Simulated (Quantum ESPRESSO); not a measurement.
# How the atoms of SiC vibrate

Moissanite 3C (SiC), cubic, space group F4̄3m (No. 216). Drawn is one of the zone-centre modes. The arrows give direction and relative size of each atom's displacement. Modes computed with PBE in Quantum ESPRESSO (a plane-wave cutoff of 748 eV and 12 × 12 × 12 k-points), at the computed lattice constants.

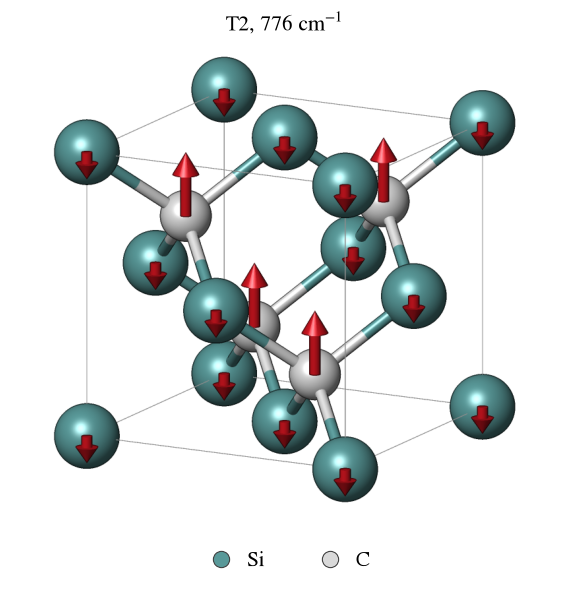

The T2 mode at 776 cm⁻¹ is threefold, so the motion can also point elsewhere; in it the C and Si atoms move against each other, C 2.3 times as far as Si, the inverse of their mass ratio. It absorbs infrared light. For polar vibrations these are the transverse frequencies; the longitudinal partner, which the crystal's own electric field lifts, lies higher.

Measured cost of this study's runs, whether or not they are used above (PBE, SiC, 2 atoms, k-mesh 12×12×12, cutoff 55 Ry), on shared hosts:

| program | run | hardware | wall time |
| --- | --- | --- | --- |
| Quantum ESPRESSO's pw.x | SCF | 4 MPI ranks of Arm Neoverse V1 | 5.3 s |
| Quantum ESPRESSO's ph.x | phonons by linear response | 4 MPI ranks of Arm Neoverse V1 | 42 s |
| Quantum ESPRESSO's dynmat.x | zone-centre modes, IR and Raman | 1 thread of Arm Neoverse V1 | 0.46 s |

Each time is that of one step. Some steps read the files of earlier runs, which need not all be listed here.

[This study's Quantum ESPRESSO runs used version 7.5.]
